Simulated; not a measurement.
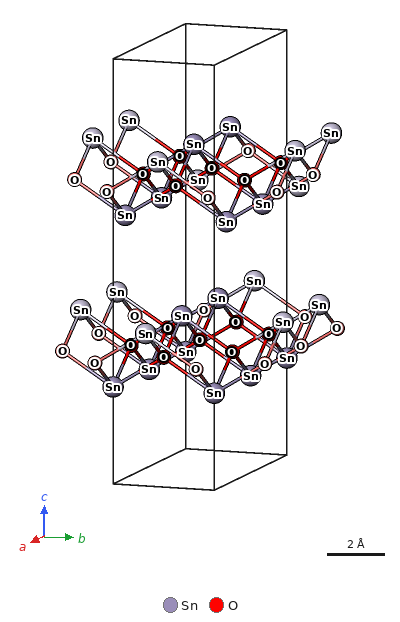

*The structure as given in the input (ball-and-stick view of the 2 × 1 repeat of the cell, with the vacuum cut short, seen slightly off an axis; neighbours outside the cell are drawn fainter). An atom can appear more than once, as a periodic image.*

Near neighbours in the periodic cell (some may lie outside the picture): Sn has 4 O at 2.24 to 2.25 Å; O has 4 Sn at 2.24 to 2.25 Å.

## Geometry relaxation, with input and output: SnO (part 1 of 3)

- system: SnO (slab, 8 atoms in the cell)
- method: DFT PBE+D3(BJ), scalar-relativistic, plane waves, PAW, no spin polarisation

The structure derives from an entry of the Crystallography Open Database. The input holds or restrains some coordinates. Forces given for the steps count only the free coordinates.

Output:
```
Warning: the atoms were moved onto the symmetric positions of the space group found under crystal.symmetry.tolerance 1.0e-5 (fractional; no operation is sought that the atoms, as they stand in a round, miss by more than twice it, and no atom is moved by as much as it), and the run uses the moved positions. Before a round's move an operation carried an atom to 1.35e-5 Å from where it should land, the largest such distance. Atom 7 (counting from 0) moved farthest, by 6.76e-6 Å; the longest move in fractions of the cell, of whichever atom, is 0.17 of the tolerance, in 1 round. To run the atoms as typed, lower crystal.symmetry.tolerance until the operations that they miss are no longer found, or set crystal.symmetry.detect: false (a key that needs symmetry detection or time reversal refuses this as the deck is read). The positions used, in the order of the run's atom list: position: [0.999850282, 0.99984983815, 0.2024472816]; position: [0.9998512766, 0.49984983815, 0.2555898823]; position: [0.4998508309, 0.99984983815, 0.2555459565]; position: [0.4998491757, 0.49984983815, 0.3086163032]; position: [0.6665158424, 0.99984983815, 0.4714791997]; position: [0.666516837, 0.49984983815, 0.5245505368]; position: [0.1665163913, 0.99984983815, 0.5245067372]; position: [0.1665147361, 0.49984983815, 0.5776488562]; The lattice was moved too: crystal.lattice misses the space group found at crystal.symmetry.tolerance 1.0e-5 in a digit that the deck types, which is why this is a warning: making the lattice exact moves one of its numbers by a whole unit of that number's last typed decimal, or more. The operation that it misses by the most changes a squared length by the fraction 7.33e-8. The run uses the lattice that is a stretch of the typed one, with no rotation, onto the one that keeps every operation to a double's rounding (on a very oblique basis the stretch itself rounds by more); the deck's lattice vector that moved farthest moved by 7.00e-8 Å. To run the lattice as typed, set crystal.symmetry.tolerance under 7.32e-8, the least fraction by which an operation that the lattice misses changes a squared length (the same key also sets how far an atom may lie from its image, so lowering it can lose operations that the atoms keep only within it), or set crystal.symmetry.detect: false, as for the atoms. crystal.lattice made exact, in Å and degrees: [[3.820650891300098, 5.302700000000134e-6, 0.0], [-5.3026999999998645e-6, 3.8206508912999038, 0.0], [0.0, 0.0, 22.2280090175]]. Pasted over the deck's crystal.lattice, beside positions in fractional coordinates, it runs the same cell (given as lengths and angles, that cell in the form's own orientation, a rigid turn of the misfit's size from the one run here, for which a checkpoint.post_process_only pass over this run's state can be refused: where this run relaxes nothing, give such a pass this deck's own crystal.lattice, as typed; behind a relaxation, as crystal.lattice, the state's own cell, identity.cell in its checkpoint.json), and a matrix so pasted ends this notice, except on a very skew basis of the lattice, where the rounding of the pasted numbers themselves can read as a misfit: the cell is then moved again, and that move is told again. The lattice as run is in this notice's lattice.as_run_ang field (Run.prep()["deck_notices"] in Python, the deck_notice line of an events file, deck_notices of dft run --dry-run=json, or deck_notices in record.json in the deck's checkpoint.write directory).
Engine: dft, x86_64-unknown-linux-gnu
Pseudopotentials: kind: paw
Pseudopotential: Sn, paw, valence charge 14, recommended cutoff 420 eV (normal), Sn.paw
Pseudopotential: O, paw, valence charge 6, recommended cutoff 420 eV (normal), O.paw
Functional definition: PBE
  parameter kappa = 0.804
  parameter beta = 0.06672455060314922
  exchange = pbe_x(kappa = kappa, mu = beta*pi^2/3)
  correlation = pbe_c(beta = beta)
Crystal: 8 atoms, lattice volume = 324.471 Å³
Basis set: ecut = 420 eV, 6355 PW (Γ), exchange–correlation on 54×54×300 points (8 copies of the dense FFT grid, shifted against one another)
Bands: 48, of which v1, the nominal top of the filled ones, is band 40 counted from 1 (39 counted from 0)
Symmetry: 2 space group operations
k-points: 16 of 49 (time reversal used)
Non-local potential: Sn, projectors of the file, l = 0: 2, l = 1: 2, l = 2: 2, l = 3: 2
Non-local potential: O, projectors of the file, l = 0: 2, l = 1: 2, l = 2: 1
PAW form: soft (Blöchl's): semilocal exchange-correlation on the pseudo side does not see the compensation charge
PAW one-centre angular grid: Sn, 590 points (default); XC on 64 Gauss nodes
PAW one-centre angular grid: O, 110 points (default); XC on 64 Gauss nodes
Initial density: superposition of atomic densities (neutral atoms: chi_scale 0, normalization atom), corrected by the library's trained network
Initial wavefunctions: pseudopotential atomic-orbital guess
Functional: x = pbe(κ = 0.804, μ = 0.2195149727645171), c = pbe(β = 0.06672455060314922)
SCF iter   1: F=—  HF=-26367.828090 eV  |F-HF|=—  |Δ(HF+E_count)|=         —  Δρ=1.76e-3  dr2=3.35e-2  ethr=1.77e-3  p=-0.000 e·Å  D=-5.24e-6 V/Å  ΔV_dip=0.00 eV  dr2_dipole=2.48e-9  V_vac-E_F(+/−)=3.54/3.55 eV  ⟨swp⟩=7.1  Hψ=3062  notcnv=0
efield: sawtooth ramp at fractional position 0.8700 (placed from the atoms, in the widest stretch of the axis that holds none; the zero of the levels goes with the place), width 0.0400; the density the first Hamiltonian is built on has a dipole p = -0.000 e·Å; the dipole correction subtracts the counter field D = -5.24e-6 V/Å, which shifts the + side's vacuum level by +0.00 eV against the − side's; the planar-averaged density in the ramp window peaks in size at 1.1e-4 e/Å³
preconditioner: auto → Resta (q_TF=auto, 2.160 Å⁻¹)  ε∞=2.1  [insulator: Δε(μ)=2.148 eV  Ē_g=17.580 eV  σ=0.050 eV  W_gap=1.00  n_scr=50 (ndim 8)  ℏωp=18.4 eV  f_vac=0.496  D(μ)=0.00/eV (n_scr^D=0)  ε∞_Penn≈2.1  vacuum switching on, ρ_ref=2.2e-2 e/Å³]
SCF iter   2: F=—  HF=-26367.830120 eV  |F-HF|=—  |Δ(HF+E_count)|=   2.03e-3  Δρ=1.49e-3  dr2=8.52e-3  ethr=4.19e-5  p=-0.000 e·Å  D=-2.21e-5 V/Å  ΔV_dip=0.00 eV  dr2_dipole=1.55e-9  V_vac-E_F(+/−)=3.82/3.83 eV  ⟨swp⟩=2.8  Hψ=1672  notcnv=0  defer=55
SCF iter   3: F=—  HF=-26367.830343 eV  |F-HF|=—  |Δ(HF+E_count)|=   2.23e-4  Δρ=5.35e-4  dr2=1.42e-3  ethr=1.06e-5  p=-0.000 e·Å  D=-1.36e-5 V/Å  ΔV_dip=0.00 eV  dr2_dipole=5.37e-10  V_vac-E_F(+/−)=3.80/3.80 eV  ⟨swp⟩=2.0  Hψ=1003  notcnv=0  defer=55
SCF iter   4: F=—  HF=-26367.831986 eV  |F-HF|=—  |Δ(HF+E_count)|=   1.64e-3  Δρ=1.81e-4  dr2=2.89e-4  ethr=1.77e-6  p=-0.000 e·Å  D=-1.29e-6 V/Å  ΔV_dip=0.00 eV  dr2_dipole=9.20e-10  V_vac-E_F(+/−)=3.84/3.84 eV  ⟨swp⟩=2.2  Hψ=991  notcnv=0  defer=55
SCF iter   5: F=—  HF=-26367.832317 eV  |F-HF|=—  |Δ(HF+E_count)|=   3.31e-4  Δρ=7.08e-5  dr2=2.43e-5  ethr=3.62e-7  p=-0.000 e·Å  D=-9.29e-6 V/Å  ΔV_dip=0.00 eV  dr2_dipole=3.65e-10  V_vac-E_F(+/−)=3.88/3.88 eV  ⟨swp⟩=2.1  Hψ=1000  notcnv=0  defer=55
SCF iter   6: F=—  HF=-26367.832158 eV  |F-HF|=—  |Δ(HF+E_count)|=   1.59e-4  Δρ=2.86e-5  dr2=2.66e-6  ethr=3.03e-8  p=-0.000 e·Å  D=-3.97e-6 V/Å  ΔV_dip=0.00 eV  dr2_dipole=3.71e-10  V_vac-E_F(+/−)=3.88/3.88 eV  ⟨swp⟩=2.4  Hψ=1232  notcnv=0  defer=55
SCF iter   7: F=—  HF=-26367.832162 eV  |F-HF|=—  |Δ(HF+E_count)|=   4.01e-6  Δρ=2.70e-5  dr2=2.21e-6  ethr=3.32e-9  p=-0.000 e·Å  D=-1.21e-5 V/Å  ΔV_dip=0.00 eV  dr2_dipole=6.83e-10  V_vac-E_F(+/−)=3.88/3.88 eV  ⟨swp⟩=2.0  Hψ=1036  notcnv=0  defer=55
iter 8 did not close the SCF: its close was put off until two iterations running show no level that it waits for move by more than its bar (scf_convergence_deferred on its scf_iter line)
SCF iter   8: F=-26367.832162 eV  HF=-26367.832162 eV  |F-HF|=2.60e-7  |Δ(HF+E_count)|=   2.07e-7  Δρ=4.07e-6  dr2=5.61e-8  ethr=2.81e-10  p=-0.000 e·Å  D=-7.76e-6 V/Å  ΔV_dip=0.00 eV  dr2_dipole=1.05e-13  V_vac-E_F(+/−)=3.88/3.88 eV  ⟨swp⟩=18.7  Hψ=7051  notcnv=0
iter 9 did not close the SCF: its close was put off until two iterations running show no level that it waits for move by more than its bar (scf_convergence_deferred on its scf_iter line)
SCF iter   9: F=-26367.832162 eV  HF=-26367.832162 eV  |F-HF|=5.88e-9  |Δ(HF+E_count)|=   2.80e-7  Δρ=1.05e-6  dr2=4.45e-9  ethr=7.01e-11  p=-0.000 e·Å  D=-6.85e-6 V/Å  ΔV_dip=0.00 eV  dr2_dipole=1.51e-11  V_vac-E_F(+/−)=3.88/3.88 eV  ⟨swp⟩=10.6  Hψ=5643  notcnv=0
iter 10 did not close the SCF: its close was put off until two iterations running show no level that it waits for move by more than its bar (scf_convergence_deferred on its scf_iter line)
SCF iter  10: F=-26367.832162 eV  HF=-26367.832162 eV  |F-HF|=1.46e-10  |Δ(HF+E_count)|=   7.21e-9  Δρ=2.58e-7  dr2=2.72e-10  ethr=5.56e-12  p=-0.000 e·Å  D=-8.87e-6 V/Å  ΔV_dip=0.00 eV  dr2_dipole=4.37e-11  V_vac-E_F(+/−)=3.88/3.88 eV  ⟨swp⟩=7.9  Hψ=5093  notcnv=0
SCF iter  11: F=-26367.832162 eV  HF=-26367.832162 eV  |F-HF|=2.36e-10  |Δ(HF+E_count)|=  3.67e-10  Δρ=1.52e-7  dr2=1.73e-10  ethr=1.00e-12  p=-0.000 e·Å  D=-5.99e-6 V/Å  ΔV_dip=0.00 eV  dr2_dipole=7.22e-11  V_vac-E_F(+/−)=3.88/3.88 eV  ⟨swp⟩=6.2  Hψ=4469  notcnv=0
SCF 1 converged in 11 iterations: F = -26367.832162 eV  dr2 = 1.73e-10
  greatest PAW one-centre occupation: 0.993 electrons in one spin orbital (limit 2), on the Sn atom at site 3 (counted from 0), in its partial waves of l = 2
relax step   1: F+E_penalty+E_count = -26367.83216206 eV  Δ(F+E_penalty+E_count) = +0.000e0 eV  max|allowed force component| = 4.864e-2 eV/Å  Δτ_max = 0.0000 Å  (11 SCF iters, dr2 threshold 2.25e-7 eV, accepted)
Initial density: handed on by an earlier stage of this run
Initial wavefunctions: those handed on with the density
iter 1 solved again at ethr=2.42e-4 eV; its pass at ethr=3.10e-3 eV (dr2=1.93e-1 eV) is discarded
SCF iter   1: F=—  HF=-26367.896707 eV  |F-HF|=—  |Δ(HF+E_count)|=         —  Δρ=7.42e-3  dr2=1.95e-1  ethr=2.42e-4  p=-0.000 e·Å  D=-5.99e-6 V/Å  ΔV_dip=0.00 eV  dr2_dipole=6.01e-4  V_vac-E_F(+/−)=3.93/3.93 eV  ⟨swp⟩=1.9  Hψ=2858  notcnv=0  defer=55
efield: sawtooth ramp at fractional position 0.8700 (handed on by an earlier solve), width 0.0400; the density the first Hamiltonian is built on has a dipole p = -0.000 e·Å; the dipole correction subtracts the counter field D = -5.99e-6 V/Å, which shifts the + side's vacuum level by +0.00 eV against the − side's; the planar-averaged density in the ramp window peaks in size at 1.3e-6 e/Å³
preconditioner: auto → Resta (q_TF=auto, 2.160 Å⁻¹)  ε∞=2.1  [insulator: Δε(μ)=1.964 eV  Ē_g=17.649 eV  σ=0.050 eV  W_gap=1.00  n_scr=50 (ndim 8)  ℏωp=18.4 eV  f_vac=0.498  D(μ)=0.00/eV (n_scr^D=0)  ε∞_Penn≈2.1  vacuum switching on, ρ_ref=2.3e-2 e/Å³]
SCF iter   2: F=—  HF=-26367.844637 eV  |F-HF|=—  |Δ(HF+E_count)|=   5.21e-2  Δρ=3.59e-3  dr2=3.45e-2  ethr=2.42e-4  p=0.009 e·Å  D=4.91e-3 V/Å  ΔV_dip=-0.11 eV  dr2_dipole=3.09e-4  V_vac-E_F(+/−)=3.76/3.87 eV  ⟨swp⟩=2.4  Hψ=1067  notcnv=0  defer=55
SCF iter   3: F=—  HF=-26367.841832 eV  |F-HF|=—  |Δ(HF+E_count)|=   2.80e-3  Δρ=2.33e-3  dr2=1.82e-2  ethr=4.31e-5  p=-0.010 e·Å  D=-5.45e-3 V/Å  ΔV_dip=0.12 eV  dr2_dipole=2.95e-4  V_vac-E_F(+/−)=4.02/3.90 eV  ⟨swp⟩=2.0  Hψ=1106  notcnv=0  defer=55
SCF iter   4: F=—  HF=-26367.839019 eV  |F-HF|=—  |Δ(HF+E_count)|=   2.81e-3  Δρ=7.28e-4  dr2=1.13e-3  ethr=2.28e-5  p=-0.004 e·Å  D=-2.19e-3 V/Å  ΔV_dip=0.05 eV  dr2_dipole=4.39e-5  V_vac-E_F(+/−)=3.91/3.86 eV  ⟨swp⟩=2.0  Hψ=1076  notcnv=0  defer=55
SCF iter   5: F=—  HF=-26367.839222 eV  |F-HF|=—  |Δ(HF+E_count)|=   2.03e-4  Δρ=2.45e-4  dr2=4.57e-4  ethr=1.41e-6  p=0.002 e·Å  D=1.02e-3 V/Å  ΔV_dip=-0.02 eV  dr2_dipole=1.14e-4  V_vac-E_F(+/−)=3.87/3.89 eV  ⟨swp⟩=2.4  Hψ=1160  notcnv=0  defer=54
SCF iter   6: F=—  HF=-26367.839163 eV  |F-HF|=—  |Δ(HF+E_count)|=   5.93e-5  Δρ=6.53e-5  dr2=1.63e-5  ethr=5.71e-7  p=-0.002 e·Å  D=-9.62e-4 V/Å  ΔV_dip=0.02 eV  dr2_dipole=1.44e-6  V_vac-E_F(+/−)=3.89/3.87 eV  ⟨swp⟩=2.0  Hψ=959  notcnv=0  defer=54
SCF iter   7: F=—  HF=-26367.838998 eV  |F-HF|=—  |Δ(HF+E_count)|=   1.65e-4  Δρ=3.91e-5  dr2=5.52e-6  ethr=2.04e-8  p=-0.001 e·Å  D=-6.38e-4 V/Å  ΔV_dip=0.01 eV  dr2_dipole=1.83e-7  V_vac-E_F(+/−)=3.89/3.88 eV  ⟨swp⟩=2.6  Hψ=1140  notcnv=0  defer=54
SCF iter   8: F=—  HF=-26367.838999 eV  |F-HF|=—  |Δ(HF+E_count)|=   6.00e-7  Δρ=1.22e-5  dr2=4.59e-7  ethr=6.90e-9  p=-0.001 e·Å  D=-6.50e-4 V/Å  ΔV_dip=0.01 eV  dr2_dipole=3.70e-8  V_vac-E_F(+/−)=3.89/3.88 eV  ⟨swp⟩=2.0  Hψ=995  notcnv=0  defer=54
SCF iter   9: F=-26367.838999 eV  HF=-26367.838999 eV  |F-HF|=2.87e-8  |Δ(HF+E_count)|=   1.53e-7  Δρ=3.88e-6  dr2=7.53e-8  ethr=1.85e-10  p=-0.001 e·Å  D=-7.04e-4 V/Å  ΔV_dip=0.02 eV  dr2_dipole=7.55e-9  V_vac-E_F(+/−)=3.89/3.87 eV  ⟨swp⟩=19.3  Hψ=7014  notcnv=0
SCF 2 converged in 9 iterations: F = -26367.838999 eV  dr2 = 7.53e-8
  greatest PAW one-centre occupation: 0.993 electrons in one spin orbital (limit 2), on the Sn atom at site 4 (counted from 0), in its partial waves of l = 2
relax step   2: F+E_penalty+E_count = -26367.83899881 eV  Δ(F+E_penalty+E_count) = -6.837e-3 eV  max|allowed force component| = 7.255e-2 eV/Å  Δτ_max = 0.1514 Å  (9 SCF iters, dr2 threshold 1.48e-7 eV, accepted)
iter 1 solved again at ethr=4.14e-4 eV; its pass at ethr=3.10e-3 eV (dr2=3.31e-1 eV) is discarded
```

Run time: the PBE+D3(BJ) relaxation behind this (8 atoms in its input) took 2.5 min (wall time) on one thread of Intel Xeon Platinum 8175M (Skylake/Cascade Lake), with a peak memory of 0.66 GiB. The host was shared, and the program was a development build.
